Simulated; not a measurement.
# SiC (Moissanite 3C, F-43m): phonons and vibrational spectra, part 2 of 3

Wanted: phonon frequencies of SiC (Moissanite 3C, F-43m) and what follows from them.

DFT LDA, scalar-relativistic, plane waves, PAW; PAW set soft_1.

So far. Step 3 (Relaxing to small forces for the phonons): The forces vanish by symmetry and the pressure is 0.000 GPa, within the tolerances set. The cell now holds 10.14 Å³/atom. The relaxed cell has a = 4.329 Å (conventional setting).

## (4) Modes at Γ

The zone centre comes first: it holds the modes that light can see, as far as symmetry allows. The response to a homogeneous field gives the Born charges and the dielectric tensor.

Input file input.yaml:

```yaml
crystal:
  lattice:
    - [0.0, 2.164534131, 2.164534131]
    - [2.164534131, 0.0, 2.164534131]
    - [2.164534131, 2.164534131, 0.0]
  atoms:
    - { symbol: Si, position: [0.0, 0.0, 0.0] }
    - { symbol: C, position: [0.25, 0.25, 0.25] }
kpoints:
  mp_grid: { grid: [12, 12, 12] }
hamiltonian:
  xc: lda
  pseudopotentials: { kind: paw, paw: { folder: soft_1 }, xc_functional: pbe }
scf:
  occupations: { method: fixed }
output:
  eigenvalues: true
phonons:
  method: dfpt
  dielectric: true
  rigid_motions: translations
```

On the command line:

```console
$ dft run input.yaml --threads 8 --pin off --max-ram 16384MiB --backend cpu --events-out ev --progress --plain --runs-dir out
```

Numbers of over 12 decimals in the logs are rounded to 6 here.

Output:

```text
[...]
Crystal: 2 atoms, lattice volume = 20.283 Å³
Basis set: ecut = 420 eV, 411 PW (Γ), exchange–correlation on 48×48×48 points (8 copies of the dense FFT grid, shifted against one another)
Bands: 8, of which v1, the nominal top of the filled ones, is band 4 counted from 1 (3 counted from 0)
Symmetry: 24 space group operations
k-points: 280 of 1728 (irreducible under 4 space group operations, time reversal used)
[...]
SCF iter   1: F=—  HF=-853.799655 eV  |F-HF|=—  |Δ(HF+E_count)|=         —  Δρ=1.41e-1  dr2=4.89e0  ethr=3.10e-3  ⟨swp⟩=4.5  Hψ=15616  notcnv=0  defer=294
[...]
SCF iter   8: F=-852.205129 eV  HF=-852.205129 eV  |F-HF|=1.93e-12  |Δ(HF+E_count)|=  1.25e-10  Δρ=2.52e-7  dr2=5.26e-12  ethr=1.25e-12  ⟨swp⟩=7.5  Hψ=14303  notcnv=0
SCF 1 converged in 8 iterations: F = -852.205129 eV  dr2 = 5.26e-12
[...]
NSCF: frozen V_eff on 1 k-points
DFPT response loops at Γ: preconditioner auto → none (the input reference at scf.mixing.eps_inf says where Resta's filter doesn't serve); β = 0.50; Broyden in place of MSR1
── the response to a field inside a basis, on 12×12×12 k-points: an SCF that follows is theirs, and a resumed run solves both again ──
Bands: 5, of which v1, the nominal top of the filled ones, is band 4 counted from 1 (3 counted from 0)
k-points: 182 of 1728 (irreducible under 6 space group operations, time reversal used)
[...]
Eigensolver: Dense (182 Hₖ)
SCF iter   1: F=—  HF=-852.206053 eV  |F-HF|=—  |Δ(HF+E_count)|=         —  Δρ=2.43e-4  dr2=1.54e-6  ethr=1.00e-1
[...]
SCF iter   4: F=-852.206055 eV  HF=-852.206055 eV  |F-HF|=1.88e-11  |Δ(HF+E_count)|=   2.89e-8  Δρ=1.76e-6  dr2=2.12e-10  ethr=1.28e-9
SCF 1 converged in 4 iterations: F = -852.206055 eV  dr2 = 2.12e-10
[...]
SCF converged after 8 iterations
Free energy (F): -852.205129 eV
[...]
Internal energy: -852.205129 eV  (E = F + TS)
E sigma→0 (E₀):  -852.205129 eV
Fermi energy:    9.498477 eV
[...]
--- Band table (eV; the first three rows and the last of 280) ---
[...]
--- Phonons (Γ-DFPT): 2 representative perturbations + reference, on 280 of 1728 k-points (Σ response iterations 6) ---
  k mesh reduced under 4 symmetry operations, with k and −k counted as one. Each operation leaves every solved perturbation unchanged. A smaller set is not considered because the run solves the response to a homogeneous field
  ASR residual: 1.439e-4 → 0.000e0 eV/Å²; symmetrization residual: 2.041e-7 eV/Å²
  ASR residual per site (eV/Å²): 2.74e-5 1.44e-4
  Γ frequencies (cm⁻¹): 0.00 0.00 0.00 797.81 797.81 797.81
  ε∞ (high-frequency dielectric tensor):
        6.920579     0.000000    -0.000000
        0.000000     6.920579     0.000000
       -0.000000     0.000000     6.920579
  ε⁰ (static dielectric tensor: ions relaxed, cell fixed):
       10.300134     0.000000    -0.000000
        0.000000    10.300134    -0.000000
       -0.000000    -0.000000    10.300134
  ε⁰ − ε∞ (ionic part):
        3.379554     0.000000    -0.000000
        0.000000     3.379554    -0.000000
       -0.000000    -0.000000     3.379554
  softest optical mode at Γ: 797.81 cm⁻¹; the repairs (sum rule, projections) moved no ω² at Γ by more than (1.81 cm⁻¹)²
  Born effective charges Z* (e; rows j = field, columns β = displacement):
    site 0:
         2.73123   -0.00000    0.00000
         0.00000    2.73123    0.00000
        -0.00000    0.00000    2.73123
    site 1:
        -2.73123    0.00000   -0.00000
        -0.00000   -2.73123   -0.00000
         0.00000   -0.00000   -2.73123
  Z* charge neutrality: 6.696e-4 e pre-enforcement
  solved inside a basis spanned on kpoints, on 12×12×12 k-points, its susceptibility summed on 16×16×16: ε∞ is read to err by 1.9e-2, Z* by 9.2e-3 e (field_mesh: kpoints solves on kpoints); Z* is corrected for what the basis lacks
  optical modes at Γ without the LO–TO term, one row a degenerate level:
      ω (cm⁻¹)  modes    IR ((D/Å)²/amu)
        797.81      3            61.3689
  optical modes at Γ + LO–TO along q̂ = [1.0000, 0.0000, 0.0000]:
      ω (cm⁻¹)  modes    IR ((D/Å)²/amu)
        797.81      2            40.9126
        973.31      1            20.4563
  optical modes at Γ + LO–TO along q̂ = [0.0000, 1.0000, 0.0000]:
      ω (cm⁻¹)  modes    IR ((D/Å)²/amu)
        797.81      2            40.9126
        973.31      1            20.4563
  optical modes at Γ + LO–TO along q̂ = [0.0000, 0.0000, 1.0000]:
      ω (cm⁻¹)  modes    IR ((D/Å)²/amu)
        797.81      2            40.9126
        973.31      1            20.4563
```

Wall time 6 s (8 threads of Intel Xeon at 2.60GHz (Ice Lake), shared host); peak memory 0.58 GiB; 34 s of CPU time.

This step gave:

| Property | Result |
| --- | --- |
| sum-rule residual before enforcement | 1.44e-4 eV/Å² |
| miss of the charge sum rule | 6.70e-4 e |
| estimated error of the dielectric tensor | 0.01880 |
| estimated error of the Born charges | 0.009225 e |
| point group | -43m |
| highest optical mode at the zone centre (no LO-TO term) | 797.8 cm⁻¹ |
| lowest optical zone-centre mode | 797.8 cm⁻¹ |
| mean high-frequency dielectric constant | 6.921 |
| largest Born charge (third of the trace) | 2.731 e |
| mean static dielectric constant | 10.30 |
| top of the zone-centre spectrum with the field | 973.3 cm⁻¹ |

Without the LO-TO term. Patterns of degenerate modes are one choice out of their space. The modes at Γ (shares of kinetic energy by element, %):

```
mode  frequency (cm⁻¹)  symmetry  Si %  C %
   1               0.0  acoustic    70   30
   2               0.0  acoustic    70   30
   3               0.0  acoustic    70   30
   4             797.8        T2    30   70
   5             797.8        T2    30   70
   6             797.8        T2    30   70
```

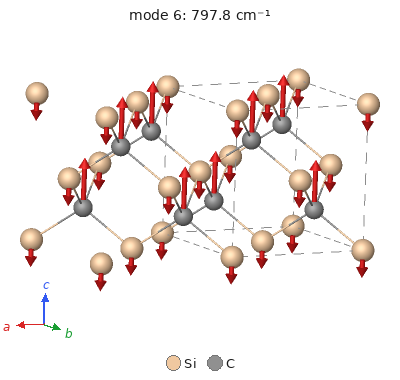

Displacement patterns of mode 6 at Γ; arrows are exaggerated. Bonds to atoms that aren't drawn are left out. 2×1×1 conventional cells are drawn. Some periodic images of atoms are drawn too.

Optical modes at the zone centre, without and with the macroscopic field of the longitudinal modes; each column is sorted by frequency, so a row need not hold one and the same mode. Modes with and without the field, by row:

```
rank among optical modes  no field (cm⁻¹)  q along (1, 0, 0) (cm⁻¹)
                       1            797.8                     797.8
                       2            797.8                     797.8
                       3            797.8                     973.3
```

Born charge (rows field, columns displacement) (e), principal values of the symmetric part by kind of site:

```
atom  atoms with these values    low  middle   high   mean
 Si1                        1   2.73    2.73   2.73   2.73
  C2                        1  -2.73   -2.73  -2.73  -2.73
```

In full for C2:

```
-2.73  0.00  0.00
 0.00 -2.73  0.00
 0.00  0.00 -2.73
```

High-frequency dielectric tensor:

```
6.92 0.00 0.00
0.00 6.92 0.00
0.00 0.00 6.92
```

Static dielectric tensor (ions relaxed, fixed cell):

```
10.30  0.00  0.00
 0.00 10.30  0.00
 0.00  0.00 10.30
```

Transverse modes. Infrared lines, with heights relative to the strongest:

```
position (cm⁻¹)  label  relative intensity
            798     T2                 100
```

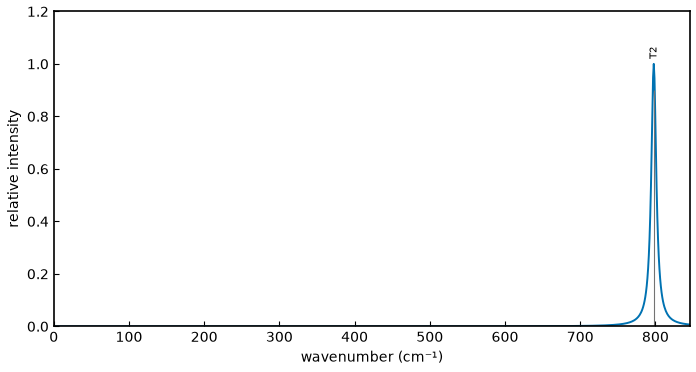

The infrared spectrum, broadened with Lorentzians of width 8 cm⁻¹; bars mark the lines.

Before it was imposed, the acoustic sum rule was missed by 1.4e-4 eV/Å² and the charge sum rule by 6.7e-4 e. Small misses are needed for a sound result but don't prove that mesh and cutoff are converged. The lowest optical mode is real, 798 cm⁻¹.

## (5) The dispersion

Stability and thermal properties need the whole zone. Linear response on a 4×4×4 q mesh gives force constants as far as a supercell of that size would, and the tensors from the zone-centre run are typed in so that the long-range dipole term is interpolated apart.

input.yaml, the sections that differ from step 4:

```yaml
phonons:
  method: dfpt
  qmesh: [4, 4, 4]
  temperatures: { t_max: 1000, t_step: 50 }
  qpath:
    path:
      - [[0.0, 0.0, 0.0], [-0.5, -0.5, 0.0], [-0.375, -0.375, 0.25]]
      - [[-0.375, 0.0, 0.375], [0.0, 0.0, 0.0], [0.0, 0.0, 0.5], [-0.5, -0.25, 0.25], [-0.5, -0.5, 0.0]]
    npoints: 10
  non_analytic_term:
    high_frequency_dielectric_tensor: [[6.9206, 0.0, 0.0], [0.0, 6.9206, 0.0], [0.0, 0.0, 6.9206]]
    born_effective_charges:
      - { species: Si, tensor: [[2.7312, 0.0, 0.0], [0.0, 2.7312, 0.0], [0.0, 0.0, 2.7312]] }
      - { species: C, tensor: [[-2.7312, 0.0, 0.0], [0.0, -2.7312, 0.0], [0.0, 0.0, -2.7312]] }
    source: "zone-centre run at this cell"
# crystal, kpoints, hamiltonian, scf, output: as in step 4
```

Output:

```text
Warning: phonons: the dynamical matrix that this run interpolates holds no multipole term above the dipole-dipole one, and a site of this crystal is no centre of inversion, so its interpolated transverse optical and acoustic branches and sound speeds can stay off near Gamma, and the density of states and the thermodynamics with them. What a run solves at a wave vector of phonons.qpoints, Gamma apart, where the deck admits one, is free of this, and under fd what a larger phonons.supercell samples
[...]
Crystal: 2 atoms, lattice volume = 20.283 Å³
Basis set: ecut = 420 eV, 411 PW (Γ), exchange–correlation on 48×48×48 points (8 copies of the dense FFT grid, shifted against one another)
Bands: 8, of which v1, the nominal top of the filled ones, is band 4 counted from 1 (3 counted from 0)
Symmetry: 24 space group operations
k-points: 72 of 1728 (time reversal used)
[...]
SCF iter   1: F=—  HF=-853.799653 eV  |F-HF|=—  |Δ(HF+E_count)|=         —  Δρ=1.41e-1  dr2=4.89e0  ethr=3.10e-3  ⟨swp⟩=4.5  Hψ=4009  notcnv=0  defer=70
[...]
SCF iter   8: F=-852.205129 eV  HF=-852.205129 eV  |F-HF|=1.36e-12  |Δ(HF+E_count)|=  1.27e-10  Δρ=2.52e-7  dr2=5.26e-12  ethr=1.00e-12  ⟨swp⟩=6.2  Hψ=3867  notcnv=0
SCF 1 converged in 8 iterations: F = -852.205129 eV  dr2 = 5.26e-12
[...]
DFPT response loops at q = (0, 0, 0) (fractional): preconditioner auto → none (the input reference at scf.mixing.eps_inf says where Resta's filter doesn't serve); β = 0.50; Broyden in place of MSR1
[...]
SCF converged after 8 iterations
Free energy (F): -852.205129 eV
[...]
Internal energy: -852.205129 eV  (E = F + TS)
E sigma→0 (E₀):  -852.205129 eV
Fermi energy:    9.498477 eV
[...]
--- Band table (eV; the first three rows and the last of 72) ---
[...]
--- Phonons (Γ-DFPT): 2 representative perturbations + reference (Σ response iterations 6) ---
  ASR residual: 1.425e-4 → 0.000e0 eV/Å²; symmetrization residual: 2.165e-7 eV/Å²
  ASR residual per site (eV/Å²): 2.73e-5 1.43e-4
  Γ frequencies (cm⁻¹): 0.00 0.00 0.00 797.81 797.81 797.81
--- Phonons (arbitrary-q DFPT): 8 irreducible q on the 4×4×4 mesh ---
  q = [0.0000, 0.0000, 0.0000] (star 1, of the zone-centre solve; hermiticity 2.20e-8, symmetrization 2.53e-15): -0.00 0.00 0.00 797.81 797.81 797.81
  q = [0.0000, 0.0000, 0.2500] (star 8, 2 solved perturbations on 936 of 1728 k-point pairs; hermiticity 1.22e-8, symmetrization 4.98e-15): 196.09 196.09 406.24 784.07 784.07 925.22
[...]
q = [0.0000, 0.2500, 0.2500] (star 6, 4 solved perturbations in 1608 linear systems a pass and spin channel, the states on 510 of 1728 k-point pairs; hermiticity 8.69e-9, symmetrization 2.55e-15): 275.32 275.32 402.16 782.36 782.36 928.74
[...]
sum rule: each row above includes the acoustic sum rule's correction from the zone centre's row sums; it moved no ω² by more than (1.80 cm⁻¹)²
  mesh force constants: q→R imaginary residual 1.22e-18; ASR residual 1.425e-4 → 0.000e0 eV/Å²; symmetrization residual 1.066e-14 eV/Å²
  interpolated dispersion: 63 rows × 6 modes
  density of states and harmonic sums: on the 28×28×28 q-mesh, interpolated from the force constants of a 4×4×4 supercell (with the dipole–dipole term of supplied tensors)
  largest difference from the sums on the solved wave vectors: F 6.81e-3 eV, S 1.09e-5 and C_V 3.97e-6 eV/K
  zero-point energy: 0.222393 eV/cell   skipped modes (ω ≤ 0): 3   left out of the sums: 2.28e-5 of the cell's modes: C_V's classical limit lies that fraction below 3 k_B per atom; for a crystal, a wire or a layer, F and S can be off by more, and a phonons.interpolated_qmesh denser along its periods is the remedy for the sampling
```

Elapsed: 23 s, on 8 threads; peak memory 0.98 GiB; 2.6 min of CPU time.

This step gave:

- sum-rule residual before enforcement: 1.43e-4 eV/Å²
- lowest frequency on the path: 0 cm⁻¹
- highest frequency on the path or at a solved wavevector: 973.3 cm⁻¹
- mean frequency: 597.9 cm⁻¹
- Debye temperature (second moment): 1190 K
- logarithmic mean frequency: 544.8 cm⁻¹
- lowest mode on the q mesh (acoustic modes at Γ apart): 196.1 cm⁻¹
- zero-point energy per atom: 111.2 meV
- heat capacity at 300 K: 13.42 J/(mol atoms K)
- vibrational entropy at 300 K: 8.448 J/(mol atoms K)
- edges of the widest gap between branches, on path and mesh: 635, 744.6 cm⁻¹

Frequencies (cm⁻¹) solved at each irreducible wavevector; negative means imaginary. Frequencies by wavevector, by row:

| q in reciprocal lattice units | star | mode 1 | mode 2 | mode 3 | mode 4 | mode 5 | mode 6 |
| --- | --- | --- | --- | --- | --- | --- | --- |
| 0 0 0 | 1 | 0 | 0 | 0 | 797.8 | 797.8 | 797.8 |
| 0 0 0.25 | 8 | 196.1 | 196.1 | 406.2 | 784.1 | 784.1 | 925.2 |
| 0 0 -0.5 | 4 | 259.5 | 259.5 | 616 | 772.2 | 772.2 | 839.5 |
| 0 0.25 0.25 | 6 | 275.3 | 275.3 | 402.2 | 782.4 | 782.4 | 928.7 |
| 0 0.25 -0.5 | 24 | 327.4 | 404.5 | 544.4 | 768.3 | 777 | 862.1 |
| 0 0.25 -0.25 | 12 | 287.7 | 398.3 | 489.2 | 765.1 | 788.3 | 879.9 |
| 0 -0.5 -0.5 | 3 | 364.9 | 364.9 | 635 | 767.3 | 767.3 | 829.6 |
| 0.25 -0.5 -0.25 | 6 | 401.6 | 462.5 | 538.3 | 744.6 | 778.5 | 858.6 |

Interpolated from a 4×4×4 q mesh, with the LO-TO term (at Γ the limit along the path; where Γ stands inside the path, tables give the limit on arrival). Phonon branches along the path, in cm⁻¹:

```
    point  branch 1  branch 2  branch 3  branch 4  branch 5  branch 6
        Γ         0         0         0       798       798       973
        X       365       365       635       767       767       830
        U       352       446       569       760       762       860
jump to K       352       446       569       760       762       860
        Γ         0         0         0       798       798       973
        L       260       260       616       772       772       840
        W       402       462       538       745       778       859
        X       365       365       635       767       767       830
```

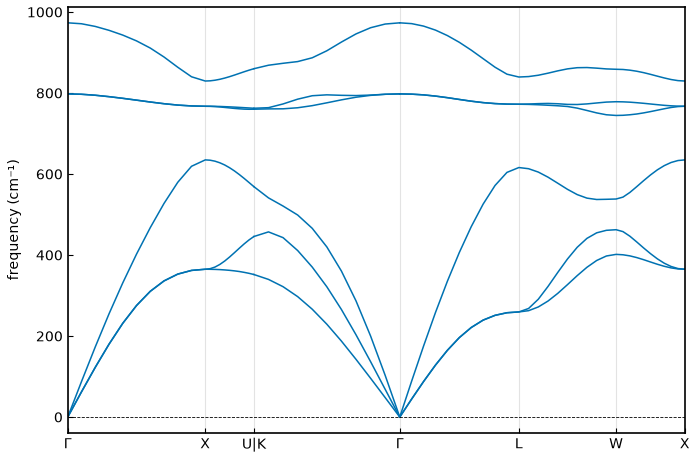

Phonon branches along the path.

The phonon density of states has structure finer than the step of the table below, so its rows give means over 50 cm⁻¹, whole bins alone (the curve runs from 5 to 975 cm⁻¹). Peaks (cm⁻¹: height): 365.0: 0.0138, 775.0: 0.0841, 865.0: 0.0308.

Tetrahedra on a 28×28×28 mesh, mean over bins of 10 cm-1. Interpolated from a 4×4×4 q mesh. Table of phonon density of states by wavenumber; means over each step:

```
wavenumber (cm⁻¹)  phonon density of states (1/cm⁻¹/cell)
               50                                  1.1e-4
              100                                  4.5e-4
              150                                 0.00109
              200                                 0.00231
              250                                 0.00572
              300                                 0.00935
              350                                  0.0122
              400                                 0.00807
              450                                 0.00544
              500                                 0.00376
              550                                 0.00889
              600                                 0.00255
              650                                  7.3e-5
              700                                       0
              750                                  0.0205
              800                                  0.0195
              850                                  0.0122
              900                                 0.00590
              950                                 0.00193
```

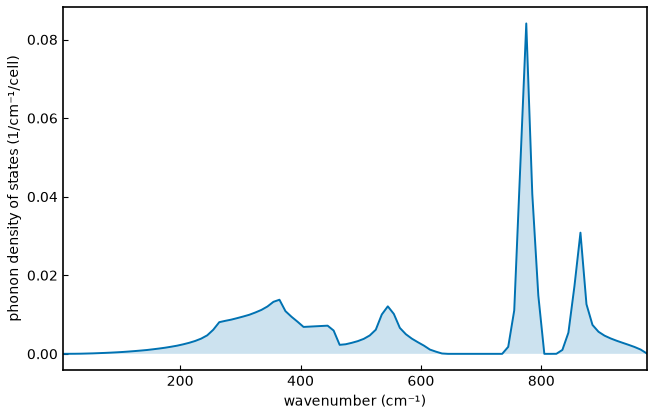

Phonon density of states against wavenumber.

The partial phonon density of states has structure finer than the step of the table below, so its rows give means over 100 cm⁻¹, whole bins alone (the curve runs from -10 to 1011 cm⁻¹). Peaks (cm⁻¹: height): C 773.1: 0.0547, 863.0: 0.0218; Si 355.9: 0.0113, 548.4: 0.0103, 773.1: 0.0123, 863.0: 0.00226.

Phonopy on the run's constants, 21x21x21 mesh, Gaussian sigma 7.3 cm-1. Interpolated from a 4×4×4 q mesh. Table of partial phonon density of states by wavenumber; means over each step; values in 1/cm⁻¹/cell:

| wavenumber (cm⁻¹) | C | Si |
| --- | --- | --- |
| 100 | 1.4e-4 | 3.5e-4 |
| 200 | 6.8e-4 | 0.00187 |
| 300 | 0.00204 | 0.00728 |
| 400 | 0.00142 | 0.00755 |
| 500 | 6.4e-4 | 0.00470 |
| 600 | 1.6e-4 | 0.00315 |
| 700 | 5.2e-4 | 4.7e-5 |
| 800 | 0.0167 | 0.00375 |
| 900 | 0.00747 | 0.00120 |

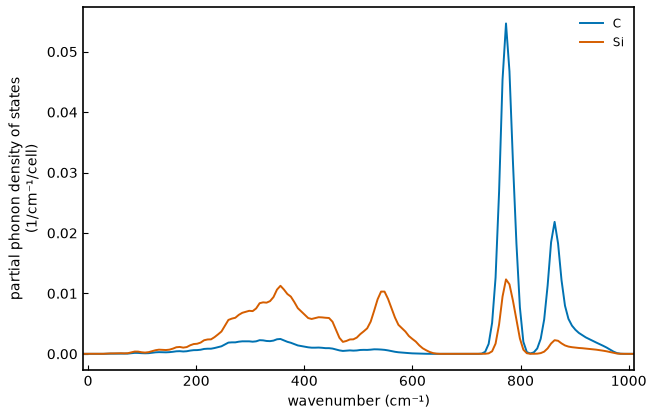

Partial phonon density of states, plotted against wavenumber.

Second derivatives of the energy by pair, one row for each kind of neighbour of each atom listed. Each entry sums the pair over the periodic images of the supercell that the q mesh stands for, and in a polar crystal it holds the long-range dipole part too. Force constants by pair, by row:

```
atom  neighbour  distance (Å)  third of the trace (eV/Å²)  along the pair's line (eV/Å²)
 Si1     itself             0                       25.99                              –
 Si1          C         1.875                      -5.415                         -10.43
 Si1         Si         3.061                     -0.2532                         -2.539
 Si1          C         3.589                     -0.0317                         0.5408
 Si1         Si         4.329                     -0.0498                        -0.3779
 Si1          C         4.717                      0.0669                         0.5006
 Si1         Si         5.302                     -0.1027                        -0.3233
 Si1          C         5.624                      0.0398                         0.1465
 Si1          C         5.624                      0.0224                         0.1373
  C2     itself             0                       25.05                              –
  C2         Si         1.875                      -5.415                         -10.43
  C2          C         3.061                     -0.2733                         -1.701
  C2         Si         3.589                     -0.0317                         0.5408
  C2          C         4.329                      0.0093                        -0.1894
  C2         Si         4.717                      0.0669                         0.5006
  C2          C         5.302                     -0.0252                        -0.1748
  C2         Si         5.624                      0.0398                         0.1465
  C2         Si         5.624                      0.0224                         0.1373
```

Harmonic thermodynamic functions per atom, from the density of states. Interpolated from a 4×4×4 q mesh. Thermodynamic functions, by row:

```
T (K)  F_vib (meV/atom)  S (J/mol-atom/K)  C_V (J/mol-atom/K)
    0             111.2                 0                   0
   50             111.2             0.074               0.257
  100               111             0.747                2.21
  200             108.7             4.086               8.187
  300             102.2             8.448               13.42
  400             91.15             12.84               16.99
  500             75.72             16.89               19.27
  600             56.28             20.55               20.75
  700             33.26             23.82               21.74
  800              7.01             26.77               22.42
  900            -22.14             29.44               22.91
 1000            -53.94             31.88               23.28
```

Harmonic mean-square displacement, third of the trace. Interpolated from a 4×4×4 q mesh. Mean square displacements, by row:

```csv
T (K),Si1 U_eq (Å²),C2 U_eq (Å²)
0,0.00153,0.00223
100,0.00162,0.00231
300,0.00249,0.00299
600,0.00434,0.00464
```

Symmetry leaves 8 wavevectors to solve. The lowest mode among them, the acoustic zeros apart, lies at q = (0, 0, 0.25) and is real, 196 cm⁻¹.

(Part 2 of 3 ends here.)

[Logs are printed without paths, hosts, clocks, repeated set-up lines and the standing remarks that a program may print on its own settings, such as how far it seeks lower states.]

[Hosts, paths, dates, database ids (printed as entryN), source tags and the programs' standing remarks are cut or masked in the printed files.]
